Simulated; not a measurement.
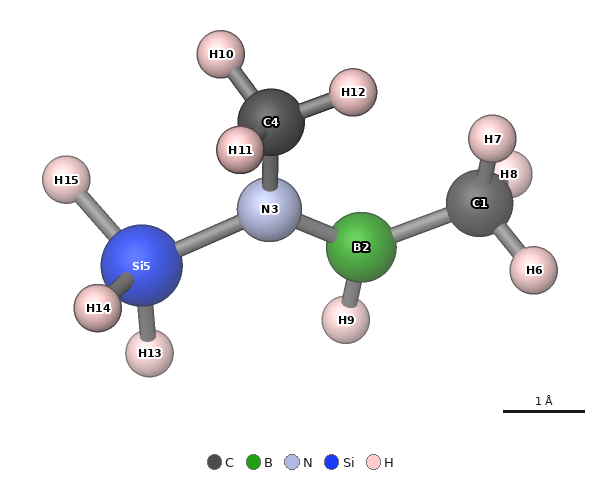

**Figure 1.** The input geometry (ball-and-stick view, seen at a tilt; atoms are numbered from 1 in the order of the input). Bond lengths as drawn: B–C 1.57 Å, B–H 1.20 Å, B–N 1.41 Å, C–H 1.09 to 1.10 Å, C–N 1.46 Å, H–Si 1.48 to 1.49 Å and N–Si 1.75 Å.

## C$_{2}$H$_{10}$BNSi (charge +1): single-point calculation

C$_{2}$H$_{10}$BNSi, charge +1, multiplicity 2, computed with ROKS BHLYP/def2-SVP.

The geometry comes from this level: PBE0-D4/def2-TZVP. Figures and captions count atoms from 1; the log counts them from 0 in places.

**The input**
```yaml
crystal:
  periodic: [false, false, false]
  atoms:
    - {symbol: C, position_ang: [-1.674568, 0.719438, 1.312798]}
    - {symbol: B, position_ang: [-0.413519, 0.925722, 0.403978]}
    - {symbol: N, position_ang: [0.318830, -0.088941, -0.238839]}
    - {symbol: C, position_ang: [0.003414, -1.508932, -0.149787]}
    - {symbol: Si, position_ang: [1.705825, 0.283648, -1.233538]}
    - {symbol: H, position_ang: [-1.496502, 1.180699, 2.290588]}
    - {symbol: H, position_ang: [-2.002010, -0.307874, 1.481741]}
    - {symbol: H, position_ang: [-2.518505, 1.272963, 0.885111]}
    - {symbol: H, position_ang: [-0.019882, 2.048606, 0.223876]}
    - {symbol: H, position_ang: [-0.237056, -1.921866, -1.135132]}
    - {symbol: H, position_ang: [0.850893, -2.075654, 0.249954]}
    - {symbol: H, position_ang: [-0.851082, -1.676511, 0.503265]}
    - {symbol: H, position_ang: [1.936893, 1.744151, -1.247793]}
    - {symbol: H, position_ang: [2.901228, -0.427161, -0.700481]}
    - {symbol: H, position_ang: [1.474241, -0.219089, -2.616339]}
basis:
  gaussian: {orbitals: def2-SVP, fitting: {mean_field: def2-universal-jkfit}}
total_charge: 1
magnetization: {spin_polarized: false, initial_magnetization: 1}
hamiltonian: {xc: {name: BHLYP}}
output: {forces: true}
```

Machine: 4 threads of AMD EPYC, 23 GiB of memory available, shared host.

Launched with:
```bash
dft run in.yaml --threads 4 --pin off --events-out ev --progress --plain --max-ram 10444MiB
```

**Log**
```
Functional definition: BHLYP
  name "BHLYP"
  cite "Becke, J. Chem. Phys. 98, 1372 (1993) doi:10.1063/1.464304"
  cite "Becke, Phys. Rev. A 38, 3098 (1988) doi:10.1103/PhysRevA.38.3098"
  cite "Lee, Yang & Parr, Phys. Rev. B 37, 785 (1988) doi:10.1103/PhysRevB.37.785"
  parameter a = 0.5
  exchange = (1 - a)*b88_x + a*exact_x
  correlation = lyp_c
610 factors; integrals over basis functions are off by at most 3.3e-1 eV
mean field evaluation 1: about -12250.8103 eV, gradient 6.9e1 eV
mean field evaluation 2: about -12250.8091 eV, gradient 6.9e1 eV
mean field evaluation 4: about -12259.9809 eV, gradient 3.2e1 eV
mean field evaluation 8: about -12264.4339 eV, gradient 2.2e0 eV
mean field evaluation 16: about -12264.4489 eV, gradient 6.0e-4 eV
mean field evaluation 32: about -12263.6186 eV, gradient 5.4e0 eV
mean field -12264.44894085 eV, -450.7101854342 hartree, gradient 1.3e-5 eV, S^2 0.750000; 4 other end points of the search recorded, 0 dependent functions left out
the calculation of the forces begins
reference -12264.44913376 eV, -450.7101925234 hartree; 24, 23 occupied and 100, 101 virtual orbitals, 610 factors
Total energy: -12264.44913376 eV, -450.7101925234 hartree
Atom 0 at    -1.674568     0.719438     1.312798 Å, force     0.652286    -0.501667    -0.500442 eV/Å
Atom 1 at    -0.413519     0.925722     0.403978 Å, force    -2.907539     3.341398     2.482647 eV/Å
Atom 2 at     0.318830    -0.088941    -0.238839 Å, force     0.680341    -4.206276    -0.956249 eV/Å
Atom 3 at     0.003414    -1.508932    -0.149787 Å, force    -0.702754     0.321882     0.654823 eV/Å
Atom 4 at     1.705825     0.283648    -1.233538 Å, force     2.803011     1.186912    -1.941516 eV/Å
Atom 5 at    -1.496502     1.180699     2.290588 Å, force     0.050044     0.156022     0.024719 eV/Å
Atom 6 at    -2.002010    -0.307874     1.481741 Å, force    -0.033500     0.027631     0.023225 eV/Å
Atom 7 at    -2.518505     1.272963     0.885111 Å, force    -0.005615     0.163737    -0.046329 eV/Å
Atom 8 at    -0.019882     2.048606     0.223876 Å, force     0.011913    -0.338500    -0.047648 eV/Å
Atom 9 at    -0.237056    -1.921866    -1.135132 Å, force     0.178265     0.118207    -0.234715 eV/Å
Atom 10 at     0.850893    -2.075654     0.249954 Å, force     0.267244     0.101464    -0.129320 eV/Å
Atom 11 at    -0.851082    -1.676511     0.503265 Å, force     0.036095     0.068705    -0.040414 eV/Å
Atom 12 at     1.936893     1.744151    -1.247793 Å, force    -0.230942    -0.263155     0.142548 eV/Å
Atom 13 at     2.901228    -0.427161    -0.700481 Å, force    -0.432864    -0.080534     0.235209 eV/Å
Atom 14 at     1.474241    -0.219089    -2.616339 Å, force    -0.365984    -0.095823     0.333462 eV/Å
Dipole moment:     0.021981    -0.370215    -0.059051 e Å
```

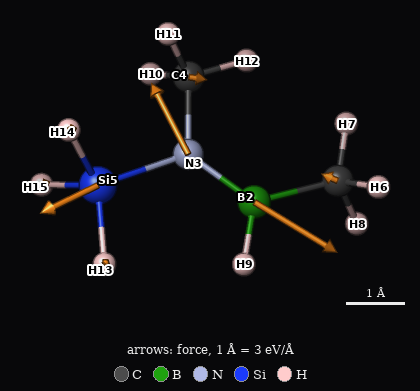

**Figure 2.** Forces on the atoms as orange arrows (ball-and-stick view, seen at a tilt; atoms are numbered from 1 in the order of the input); the smallest are left out. The largest act on B2 (5.08 eV/Å); N3 (4.37 eV/Å); Si5 (3.61 eV/Å). The geometry is not a stationary point of this energy.

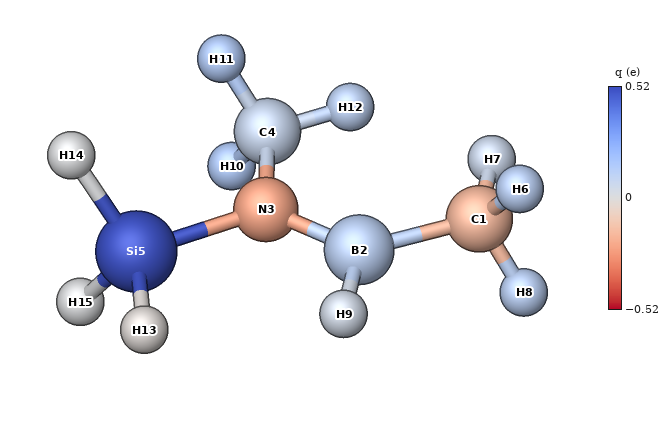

**Figure 3.** Mulliken charges, as the colour of each atom (ball-and-stick view, seen at a tilt; atoms are numbered from 1 in the order of the input; Mulliken charges depend strongly on the basis). By element: C −0.16 to +0.07, B +0.11, N −0.22, Si +0.50 and H −0.01 to +0.14 e.

**Results in brief**

| quantity | value |
| --- | --- |
| outcome | converged |
| total energy | −12264.4491 eV |
| ⟨S²⟩ | 0.750 |
| SCF solution under orbital rotations | stable |
| largest force (length of the vector) | 5.078 eV/Å |
| wall time | 3.7 s (CPU time 13 s) |
| peak memory | 0.3 GiB |
